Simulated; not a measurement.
TaW15S32: single-point calculation (part 1 of 2)

- system: TaW15S32 (defect cell, 48 atoms in the cell)
- method: DFT, PBE, dispersion d3bj, plane waves, PAW, spin-polarised

The structure derives from a Materials Project entry. Figures and captions count atoms from 1; the log counts them from 0 in places.

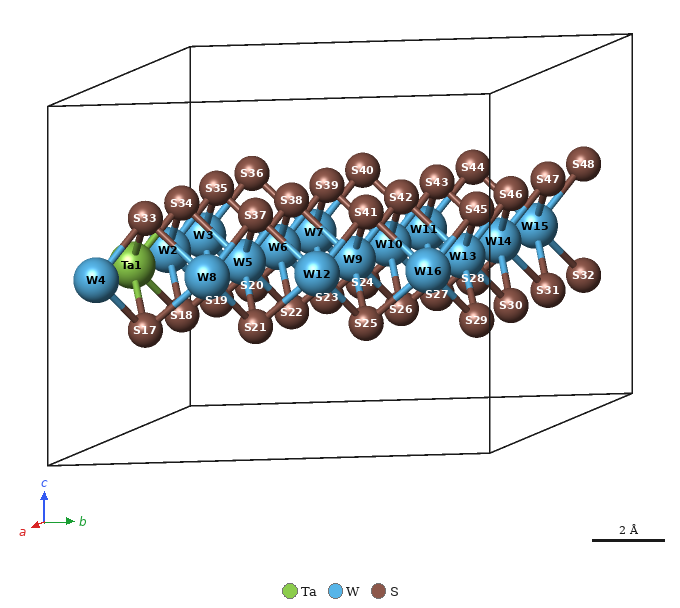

Figure 1. The input geometry (ball-and-stick view of the cell of the calculation, with the vacuum cut short, seen slightly off an axis; atoms are numbered from 1 in the order of the input). An atom can appear more than once, as a periodic image. Near neighbours in the periodic cell (some may lie outside the picture): Ta has 6 S at 2.45 Å; W has 6 S at 2.40 to 2.41 Å; S has 1 Ta at 2.45 Å and 2 W at 2.41 Å; S has 3 W at 2.40 to 2.41 Å.

**Input file**
```yaml
crystal:
  lattice:
    - [6.3194333884, -10.9455797038, 0.0]
    - [6.3194333884, 10.9455797038, 0.0]
    - [0.0, 0.0, 16.939467192]
  atoms:
    - { symbol: Ta, position: [0.6666666667, 0.0833333333, 0.0], spin: 0.143 }
    - { symbol: W, position: [0.4150343335, 0.08379502, 0.0] }
    - { symbol: W, position: [0.1667891391, 0.0835782781, 0.0] }
    - { symbol: W, position: [0.9187606865, 0.08379502, 0.0] }
    - { symbol: W, position: [0.66620498, 0.3349656665, 0.0] }
    - { symbol: W, position: [0.4166675861, 0.3333324139, 0.0] }
    - { symbol: W, position: [0.1666648279, 0.3333324139, 0.0] }
    - { symbol: W, position: [0.9187606865, 0.3349656665, 0.0] }
    - { symbol: W, position: [0.6664217219, 0.5832108609, 0.0] }
    - { symbol: W, position: [0.4166675861, 0.5833351721, 0.0] }
    - { symbol: W, position: [0.1667891391, 0.5832108609, 0.0] }
    - { symbol: W, position: [0.9162935524, 0.5825871049, 0.0] }
    - { symbol: W, position: [0.66620498, 0.8312393135, 0.0] }
    - { symbol: W, position: [0.4150343335, 0.8312393135, 0.0] }
    - { symbol: W, position: [0.1674128951, 0.8337064476, 0.0] }
    - { symbol: W, position: [0.9162935524, 0.8337064476, 0.0] }
    - { symbol: S, position: [0.8370843067, 0.1685421533, 0.9066466151], spin: 0.143 }
    - { symbol: S, position: [0.5814578467, 0.1685421533, 0.9066466151], spin: 0.143 }
    - { symbol: S, position: [0.3326113646, 0.1670403701, 0.9067710796] }
    - { symbol: S, position: [0.0844290055, 0.1670403701, 0.9067710796] }
    - { symbol: S, position: [0.8332622508, 0.4165245017, 0.9070898573] }
    - { symbol: S, position: [0.5829596299, 0.4173886354, 0.9067710796] }
    - { symbol: S, position: [0.3333333333, 0.4166666667, 0.9070443953] }
    - { symbol: S, position: [0.0844290055, 0.4173886354, 0.9067710796] }
    - { symbol: S, position: [0.8334053933, 0.6667026967, 0.9071755612] }
    - { symbol: S, position: [0.5829596299, 0.6655709945, 0.9067710796] }
    - { symbol: S, position: [0.3326113646, 0.6655709945, 0.9067710796] }
    - { symbol: S, position: [0.0832973033, 0.6667026967, 0.9071755612] }
    - { symbol: S, position: [0.8332622508, 0.9167377492, 0.9070898573] }
    - { symbol: S, position: [0.5814578467, 0.9129156933, 0.9066466151], spin: 0.143 }
    - { symbol: S, position: [0.3334754983, 0.9167377492, 0.9070898573] }
    - { symbol: S, position: [0.0832973033, 0.9165946067, 0.9071755612] }
    - { symbol: S, position: [0.8370843067, 0.1685421533, 0.0933533849], spin: 0.143 }
    - { symbol: S, position: [0.5814578467, 0.1685421533, 0.0933533849], spin: 0.143 }
    - { symbol: S, position: [0.3326113646, 0.1670403701, 0.0932289204] }
    - { symbol: S, position: [0.0844290055, 0.1670403701, 0.0932289204] }
    - { symbol: S, position: [0.8332622508, 0.4165245017, 0.0929101427] }
    - { symbol: S, position: [0.5829596299, 0.4173886354, 0.0932289204] }
    - { symbol: S, position: [0.3333333333, 0.4166666667, 0.0929556047] }
    - { symbol: S, position: [0.0844290055, 0.4173886354, 0.0932289204] }
    - { symbol: S, position: [0.8334053933, 0.6667026967, 0.0928244388] }
    - { symbol: S, position: [0.5829596299, 0.6655709945, 0.0932289204] }
    - { symbol: S, position: [0.3326113646, 0.6655709945, 0.0932289204] }
    - { symbol: S, position: [0.0832973033, 0.6667026967, 0.0928244388] }
    - { symbol: S, position: [0.8332622508, 0.9167377492, 0.0929101427] }
    - { symbol: S, position: [0.5814578467, 0.9129156933, 0.0933533849], spin: 0.143 }
    - { symbol: S, position: [0.3334754983, 0.9167377492, 0.0929101427] }
    - { symbol: S, position: [0.0832973033, 0.9165946067, 0.0928244388] }
  host:
    lattice:
      - [3.1597166942, 0.0, 0.0]
      - [-1.5798583471, 2.7363949259, 0.0]
      - [0.0, 0.0, 16.939467192]
    atoms:
      - { symbol: W, position: [0.3333333333, 0.6666666667, 0.0] }
      - { symbol: S, position: [0.6666666667, 0.3333333333, 0.9069626205] }
      - { symbol: S, position: [0.6666666667, 0.3333333333, 0.0930373795] }
basis:
  ecutwfc: 420
  xc_grid: 2
kpoints:
  mp_grid: { grid: [2, 2, 2], shift: [0.0, 0.0, 0.0] }
hamiltonian:
  xc: pbe
  dispersion: d3bj
scf:
  occupations: { method: gaussian, width: 0.01 }
  mixing: { preconditioner: kerker_dos }
output:
  forces: true
  eigenvalues: true
magnetization:
  spin_polarized: true
```

Launched with:
```bash
dft run input.yaml --threads 4 --pin off --max-ram 10240MiB --backend cpu --events-out ev --progress --plain --runs-dir out
```

**What the program printed**
```
Engine: dft, x86_64-unknown-linux-gnu
Pseudopotentials: kind: paw
Pseudopotential: Ta, paw, valence charge 13, recommended cutoff 420 eV (normal), Ta.paw
Pseudopotential: W, paw, valence charge 14, recommended cutoff 420 eV (normal), W.paw
Pseudopotential: S, paw, valence charge 6, recommended cutoff 420 eV (normal), S.paw
Functional definition: PBE
  parameter kappa = 0.804
  parameter beta = 0.06672455060314922
  exchange = pbe_x(kappa = kappa, mu = beta*pi^2/3)
  correlation = pbe_c(beta = beta)
Crystal: 48 atoms, lattice volume = 2343.401 Å³
Basis set: ecut = 420 eV, 45813 PW (Γ), exchange–correlation on 180×180×240 points (8 copies of the dense FFT grid, shifted against one another)
Bands: 257, of which v1, the nominal top of the filled ones, is band 208 counted from 1 (207 counted from 0)
Symmetry: 12 space group operations
Space group: P-6m2 (ITA 187), of the structure as read, at distance tolerance 1.3e-4 Å
Magnetic group: BNS 187.209 (UNI 1439), of the structure as read, at distance tolerance 1.3e-4 Å
k-points: 4 of 8
Non-local potential: Ta, projectors of the file, l = 0: 3, l = 1: 2, l = 2: 2, l = 3: 1
Non-local potential: W, projectors of the file, l = 0: 3, l = 1: 2, l = 2: 2, l = 3: 1
Non-local potential: S, projectors of the file, l = 0: 2, l = 1: 2, l = 2: 2
PAW form: soft (Blöchl's): semilocal exchange-correlation on the pseudo side does not see the compensation charge
PAW one-centre angular grid: Ta, 590 points (default); XC on 64 Gauss nodes
PAW one-centre angular grid: W, 590 points (default); XC on 64 Gauss nodes
PAW one-centre angular grid: S, 110 points (default); XC on 64 Gauss nodes
Initial density: superposition of atomic densities (neutral atoms: chi_scale 0, normalization atom)
Starting moments: Σ|m| = 1.001 μB on 7 of 48 sites
Initial wavefunctions: pseudopotential atomic-orbital guess
Functional: x = pbe(κ = 0.804, μ = 0.2195149727645171), c = pbe(β = 0.06672455060314922)
spin=Collinear: DOS-adaptive Kerker preconditioning applied to the charge; magnetization (m = ρ↑ − ρ↓) channel mixes plain (no charge-response kernel on spin).
SCF iter   1: F=—  HF=-194627.647008 eV  |F-HF|=—  |Δ(HF+E_count)|=         —  Δρ=1.40e-2 (↑1.38e-2 ↓1.40e-2)  dr2=2.15e1  dr2_m=1.87e-2  M=0.537 μB ∫|m|=0.547 μB  β_m=0.30  ethr=3.10e-3  ⟨swp⟩=7.5  Hψ=9144  notcnv=0  defer=62
Mixer restart at iter 1: flushing history
SCF iter   2: F=—  HF=-194626.008001 eV  |F-HF|=—  |Δ(HF+E_count)|=    1.64e0  Δρ=9.08e-3 (↑8.91e-3 ↓9.08e-3)  dr2=1.05e1  dr2_m=9.97e-3  M=0.518 μB ∫|m|=0.532 μB  β_m=0.51  ethr=3.10e-3  ⟨swp⟩=3.0  Hψ=3541  notcnv=0  defer=288
SCF iter   3: F=—  HF=-194625.812061 eV  |F-HF|=—  |Δ(HF+E_count)|=   1.96e-1  Δρ=3.15e-3 (↑3.01e-3 ↓3.15e-3)  dr2=2.23e0  dr2_m=1.44e-3  M=0.511 μB ∫|m|=0.527 μB  β_m=0.63  ethr=2.52e-3  ⟨swp⟩=2.6  Hψ=3155  notcnv=0  defer=288
SCF iter   4: F=—  HF=-194625.754651 eV  |F-HF|=—  |Δ(HF+E_count)|=   5.74e-2  Δρ=1.04e-3 (↑1.04e-3 ↓9.45e-4)  dr2=7.07e-1  dr2_m=1.60e-3  M=0.845 μB ∫|m|=0.865 μB  β_m=0.77  ethr=5.37e-4  ⟨swp⟩=2.8  Hψ=2980  notcnv=0  defer=288
SCF iter   5: F=—  HF=-194625.659168 eV  |F-HF|=—  |Δ(HF+E_count)|=   9.55e-2  Δρ=1.10e-3 (↑1.10e-3 ↓1.03e-3)  dr2=6.62e-1  dr2_m=3.13e-4  M=0.993 μB ∫|m|=1.034 μB  β_m=0.69  ethr=1.70e-4  ⟨swp⟩=3.2  Hψ=3619  notcnv=0  defer=294
SCF iter   6: F=—  HF=-194625.563178 eV  |F-HF|=—  |Δ(HF+E_count)|=   9.60e-2  Δρ=7.39e-4 (↑7.14e-4 ↓7.39e-4)  dr2=2.25e-1  dr2_m=1.77e-4  M=1.000 μB ∫|m|=1.061 μB  β_m=0.72  ethr=1.59e-4  ⟨swp⟩=3.0  Hψ=3160  notcnv=0  defer=294
SCF iter   7: F=—  HF=-194625.561163 eV  |F-HF|=—  |Δ(HF+E_count)|=   2.01e-3  Δρ=8.04e-4 (↑7.91e-4 ↓8.04e-4)  dr2=2.73e-1  dr2_m=1.31e-4  M=1.000 μB ∫|m|=1.068 μB  β_m=0.57  ethr=5.43e-5  ⟨swp⟩=3.5  Hψ=3472  notcnv=0  defer=294
SCF iter   8: F=—  HF=-194625.546909 eV  |F-HF|=—  |Δ(HF+E_count)|=   1.43e-2  Δρ=5.31e-4 (↑5.08e-4 ↓5.31e-4)  dr2=1.31e-1  dr2_m=2.96e-5  M=1.000 μB ∫|m|=1.070 μB  β_m=0.45  ethr=5.43e-5  ⟨swp⟩=3.0  Hψ=3142  notcnv=0  defer=294
SCF iter   9: F=—  HF=-194625.537300 eV  |F-HF|=—  |Δ(HF+E_count)|=   9.61e-3  Δρ=2.58e-4 (↑2.50e-4 ↓2.58e-4)  dr2=3.16e-2  dr2_m=1.55e-5  M=1.000 μB ∫|m|=1.070 μB  β_m=0.36  ethr=3.15e-5  ⟨swp⟩=3.0  Hψ=2970  notcnv=0  defer=300
SCF iter  10: F=—  HF=-194625.535153 eV  |F-HF|=—  |Δ(HF+E_count)|=   2.15e-3  Δρ=1.56e-4 (↑1.56e-4 ↓1.55e-4)  dr2=8.17e-3  dr2_m=4.34e-6  M=1.000 μB ∫|m|=1.068 μB  β_m=0.28  ethr=7.60e-6  ⟨swp⟩=3.0  Hψ=2974  notcnv=0  defer=300
SCF iter  11: F=—  HF=-194625.534485 eV  |F-HF|=—  |Δ(HF+E_count)|=   6.68e-4  Δρ=8.90e-5 (↑7.83e-5 ↓8.90e-5)  dr2=3.32e-3  dr2_m=4.77e-6  M=1.000 μB ∫|m|=1.068 μB  β_m=0.23  ethr=1.97e-6  ⟨swp⟩=2.0  Hψ=3172  notcnv=0  defer=300
SCF iter  12: F=—  HF=-194625.534458 eV  |F-HF|=—  |Δ(HF+E_count)|=   2.68e-5  Δρ=3.24e-5 (↑3.24e-5 ↓3.17e-5)  dr2=1.56e-4  dr2_m=9.37e-7  M=1.000 μB ∫|m|=1.068 μB  β_m=0.30  ethr=8.00e-7  ⟨swp⟩=2.0  Hψ=2724  notcnv=0  defer=300
SCF iter  13: F=—  HF=-194625.534783 eV  |F-HF|=—  |Δ(HF+E_count)|=   3.24e-4  Δρ=1.84e-5 (↑1.84e-5 ↓1.68e-5)  dr2=4.03e-5  dr2_m=7.35e-7  M=1.000 μB ∫|m|=1.068 μB  β_m=0.31  ethr=3.77e-8  ⟨swp⟩=2.4  Hψ=3207  notcnv=0  defer=300
SCF iter  14: F=—  HF=-194625.534870 eV  |F-HF|=—  |Δ(HF+E_count)|=   8.70e-5  Δρ=1.19e-5 (↑1.13e-5 ↓1.19e-5)  dr2=1.24e-5  dr2_m=4.30e-7  M=1.000 μB ∫|m|=1.068 μB  β_m=0.32  ethr=9.72e-9  ⟨swp⟩=2.1  Hψ=2857  notcnv=0  defer=300
SCF iter  15: F=—  HF=-194625.534921 eV  |F-HF|=—  |Δ(HF+E_count)|=   5.10e-5  Δρ=6.82e-6 (↑6.18e-6 ↓6.82e-6)  dr2=3.19e-6  dr2_m=1.95e-7  M=1.000 μB ∫|m|=1.068 μB  β_m=0.37  ethr=3.00e-9  ⟨swp⟩=3.0  Hψ=2800  notcnv=0  defer=300
SCF iter  16: F=—  HF=-194625.534926 eV  |F-HF|=—  |Δ(HF+E_count)|=   4.86e-6  Δρ=4.50e-6 (↑4.50e-6 ↓3.94e-6)  dr2=4.25e-6  dr2_m=5.74e-8  M=1.000 μB ∫|m|=1.068 μB  β_m=0.37  ethr=7.68e-10  ⟨swp⟩=2.8  Hψ=3148  notcnv=0  defer=300
SCF iter  17: F=—  HF=-194625.534926 eV  |F-HF|=—  |Δ(HF+E_count)|=   2.91e-7  Δρ=2.39e-6 (↑2.39e-6 ↓2.37e-6)  dr2=2.33e-6  dr2_m=1.69e-8  M=1.000 μB ∫|m|=1.069 μB  β_m=0.27  ethr=7.68e-10  ⟨swp⟩=2.0  Hψ=2952  notcnv=0  defer=300
SCF iter  18: F=—  HF=-194625.534926 eV  |F-HF|=—  |Δ(HF+E_count)|=   2.30e-7  Δρ=1.07e-6 (↑7.59e-7 ↓1.07e-6)  dr2=3.28e-8  dr2_m=1.04e-8  M=1.000 μB ∫|m|=1.069 μB  β_m=0.35  ethr=5.63e-10  ⟨swp⟩=2.0  Hψ=2696  notcnv=0  defer=300
SCF iter  19: F=—  HF=-194625.534926 eV  |F-HF|=—  |Δ(HF+E_count)|=   9.68e-8  Δρ=5.78e-7 (↑5.11e-7 ↓5.78e-7)  dr2=1.54e-8  dr2_m=4.43e-9  M=1.000 μB ∫|m|=1.069 μB  β_m=0.39  ethr=7.90e-12  ⟨swp⟩=3.2  Hψ=4073  notcnv=0  defer=300
SCF iter  20: F=—  HF=-194625.534926 eV  |F-HF|=—  |Δ(HF+E_count)|=   8.91e-9  Δρ=4.39e-7 (↑4.39e-7 ↓3.53e-7)  dr2=4.95e-8  dr2_m=1.59e-9  M=1.000 μB ∫|m|=1.069 μB  β_m=0.30  ethr=3.70e-12  ⟨swp⟩=2.0  Hψ=3174  notcnv=0  defer=300  recentre
SCF iter  21: F=—  HF=-194625.534926 eV  |F-HF|=—  |Δ(HF+E_count)|=   5.03e-9  Δρ=4.37e-7 (↑2.96e-7 ↓4.37e-7)  dr2=1.50e-8  dr2_m=2.10e-9  M=1.000 μB ∫|m|=1.069 μB  β_m=0.28  ethr=3.70e-12  ⟨swp⟩=13.5  Hψ=9191  notcnv=0
SCF iter  22: F=—  HF=-194625.534926 eV  |F-HF|=—  |Δ(HF+E_count)|=   3.35e-9  Δρ=1.87e-7 (↑1.63e-7 ↓1.87e-7)  dr2=1.68e-9  dr2_m=5.69e-10  M=1.000 μB ∫|m|=1.069 μB  β_m=0.30  ethr=3.61e-12  ⟨swp⟩=2.1  Hψ=3653  notcnv=0
SCF iter  23: F=-194625.534926 eV  HF=-194625.534926 eV  |F-HF|=2.91e-10  |Δ(HF+E_count)|=  7.57e-10  Δρ=9.84e-8 (↑9.39e-8 ↓9.84e-8)  dr2=5.04e-10  dr2_m=1.59e-10  M=1.000 μB ∫|m|=1.069 μB  ethr=1.00e-12  ⟨swp⟩=2.0  Hψ=3496  notcnv=0
SCF 1 converged in 23 iterations: F = -194625.534926 eV  dr2 = 5.04e-10
  greatest PAW one-centre occupation: 1.000 electrons in one spin orbital (limit 2), on the W atom at site 12 (counted from 0), in its partial waves of l = 0
```

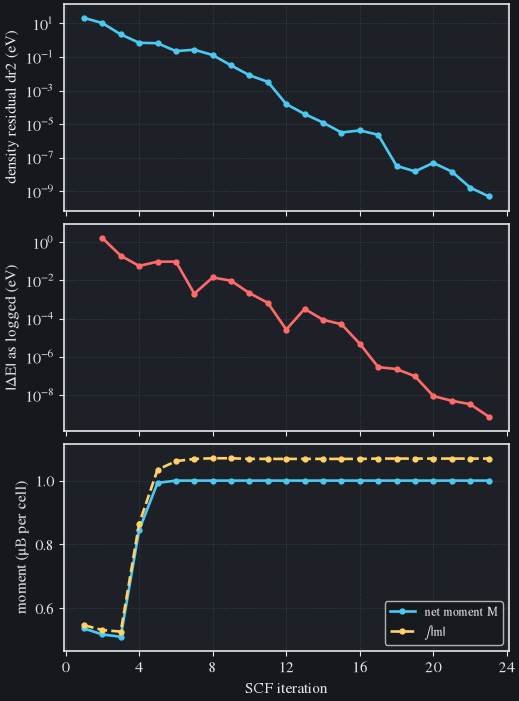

Figure 2. Convergence of the self-consistent field: density residual dr2, size of the energy change and magnetic moment against the SCF iteration. The residual comes down, with one marked jump up, by a factor of about 3, at step 20. The net moment goes from 0.5 to 1.0 μB per cell.

```
SCF converged after 23 iterations
Magnetization: 1.0000 μB (208.0000 up, 207.0000 down)
Absolute magnetization: 1.0695 μB (∫|ρ↑−ρ↓|, with the PAW one-centre terms)
Spin contamination: 0.0008 ħ² per cell (⟨S²⟩ above its minimum at these occupations)
Per-site moments (μB) at R_I (Å): [(0.0793506825924287, 1.0087381038214203), (0.03890028380507635, 0.9919092967018466), (0.010875861610036388, 0.9924352660744742), (0.038900283805076465, 0.9919092967018467), (0.03890028380507634, 0.9919092967018471), (0.018539906001197228, 0.9940436972958931), (0.018539906001197346, 0.9940436972958933), (0.03890028380507633, 0.9919092967018469), (0.010875861610036527, 0.9924352660744742), (0.01853990600119753, 0.9940436972958931), (0.010875861610036492, 0.992435266074474), (0.01980119304294361, 0.9917906366233141), (0.03890028380507645, 0.9919092967018471), (0.03890028380507644, 0.9919092967018469), (0.019801193042943522, 0.9917906366233139), (0.019801193042943588, 0.9917906366233136), (0.008346693349743835, 0.9950829153829565), (0.008346693349743849, 0.9950829153829566), (0.0023633729983561186, 0.9919092967018466), (0.002363372998356102, 0.9919092967018467), (0.003672858955732209, 0.9917906366233141), (0.002363372998356122, 0.9919092967018471), (0.0017252804179423125, 0.9940679260723545), (0.0023633729983561255, 0.9919092967018469), (0.002924479819101461, 0.9945476025514476), (0.0023633729983561906, 0.9919092967018471), (0.0023633729983561927, 0.9919092967018469), (0.0029244798191014596, 0.9945476025514476), (0.003672858955732306, 0.9917906366233136), (0.00834669334974401, 0.9950829153829565), (0.0036728589557323064, 0.9917906366233139), (0.0029244798191014865, 0.9945476025514471), (0.008346693349743979, 0.9950829153829562), (0.008346693349743998, 0.9950829153829565), (0.002363372998356269, 0.9919092967018467), (0.0023633729983562578, 0.9919092967018471), (0.0036728589557323403, 0.9917906366233142), (0.0023633729983562426, 0.9919092967018472), (0.0017252804179424485, 0.9940679260723545), (0.002363372998356239, 0.9919092967018471), (0.0029244798191016504, 0.9945476025514474), (0.002363372998356395, 0.9919092967018472), (0.0023633729983563497, 0.9919092967018471), (0.0029244798191016396, 0.9945476025514474), (0.0036728589557324396, 0.9917906366233137), (0.00834669334974411, 0.9950829153829562), (0.0036728589557324387, 0.9917906366233141), (0.0029244798191016166, 0.994547602551447)]
Free energy (F): -194625.534926 eV
Harris-Foulkes:  -194625.534926 eV  (|F-HF|=2.91e-10)
Internal energy: -194625.534926 eV  (E = F + TS)
E sigma→0 (E₀):  -194625.534926 eV
Entropy (-TS):   -0.000000 eV (-0.000 meV/atom)
Fermi energy:    0.363512 eV
--- Per-component energies (eV) ---
  E_band       = -7372.485566
  E_kinetic    = 10581.806354
  E_local      = -198705.432481  (includes V_loc(G=0)·N_el)
  E_nonlocal   = 931.340810
  E_hartree    = 94288.620992
  E_xc         = -7347.488647
  E_vxc        = -6607.245887  (∫ρ·V_xc dr)
  E_paw        = -156044.823225  (= ΣΔE_a)
  E_vpaw       = -2150.192914  (= ΣTr[D̂ρ^β])
  E_aug_tail   = -0.000786  (compensation charges beyond the density's cutoff)
  E_ewald      = 61685.381218
  E_disp       = -14.939161  (pairwise vdW)
  E_smearing   = -0.000000  (= −TS)
  E_closure    = 0.000000  (closes the sum)
  Σ components = -194625.534926   (vs F -194625.534926, Δ=0.00e0)
--- Forces (eV/Å), atoms counted from 1 ---
  atom   1  Ta     0.00000000     0.00000000     0.00000000
  atom   2  W     -0.00039330    -0.00037223     0.00000000
  atom   3  W      0.00018678     0.00010784     0.00000000
  atom   4  W     -0.00051901    -0.00015449     0.00000000
  atom   5  W      0.00039330    -0.00037223     0.00000000
  atom   6  W      0.00000000    -0.00357174     0.00000000
  atom   7  W     -0.00309322     0.00178587     0.00000000
  atom   8  W     -0.00012571     0.00052672     0.00000000
  atom   9  W     -0.00018678     0.00010784     0.00000000
  atom  10  W      0.00309322     0.00178587     0.00000000
  atom  11  W      0.00000000    -0.00021567     0.00000000
  atom  12  W     -0.00088964    -0.00051363     0.00000000
  atom  13  W      0.00051901    -0.00015449     0.00000000
  atom  14  W      0.00012571     0.00052672     0.00000000
  atom  15  W      0.00088964    -0.00051363     0.00000000
  atom  16  W      0.00000000     0.00102727     0.00000000
  atom  17  S      0.00101020    -0.00058324     0.00311939
  atom  18  S      0.00000000     0.00116648     0.00311939
  atom  19  S      0.00072291     0.00000834     0.00202976
  atom  20  S      0.00036867     0.00062189     0.00202976
  atom  21  S     -0.00006414    -0.00003703     0.00137893
  atom  22  S     -0.00072291     0.00000834     0.00202976
  atom  23  S      0.00000000     0.00000000    -0.00085076
  atom  24  S     -0.00035424    -0.00063023     0.00202976
  atom  25  S     -0.00016417     0.00009478    -0.00063953
  atom  26  S     -0.00036867     0.00062189     0.00202976
  atom  27  S      0.00035424    -0.00063023     0.00202976
  atom  28  S     -0.00000000    -0.00018957    -0.00063953
  atom  29  S     -0.00000000     0.00007406     0.00137893
  atom  30  S     -0.00101020    -0.00058324     0.00311939
  atom  31  S      0.00006414    -0.00003703     0.00137893
  atom  32  S      0.00016417     0.00009478    -0.00063953
  atom  33  S      0.00101020    -0.00058324    -0.00311939
  atom  34  S      0.00000000     0.00116648    -0.00311939
  atom  35  S      0.00072291     0.00000834    -0.00202976
  atom  36  S      0.00036867     0.00062189    -0.00202976
  atom  37  S     -0.00006414    -0.00003703    -0.00137893
  atom  38  S     -0.00072291     0.00000834    -0.00202976
  atom  39  S      0.00000000     0.00000000     0.00085076
  atom  40  S     -0.00035424    -0.00063023    -0.00202976
  atom  41  S     -0.00016417     0.00009478     0.00063953
  atom  42  S     -0.00036867     0.00062189    -0.00202976
  atom  43  S      0.00035424    -0.00063023    -0.00202976
  atom  44  S     -0.00000000    -0.00018957     0.00063953
  atom  45  S     -0.00000000     0.00007406    -0.00137893
  atom  46  S     -0.00101020    -0.00058324    -0.00311939
```

Cost: the run behind this (48 atoms in its input) took 2.4 min of wall time on 4 threads of Intel Xeon Platinum 8488C (Sapphire Rapids), with a peak memory of 8.4 GiB. The machine was shared, so the time is rough. The program was a development build.
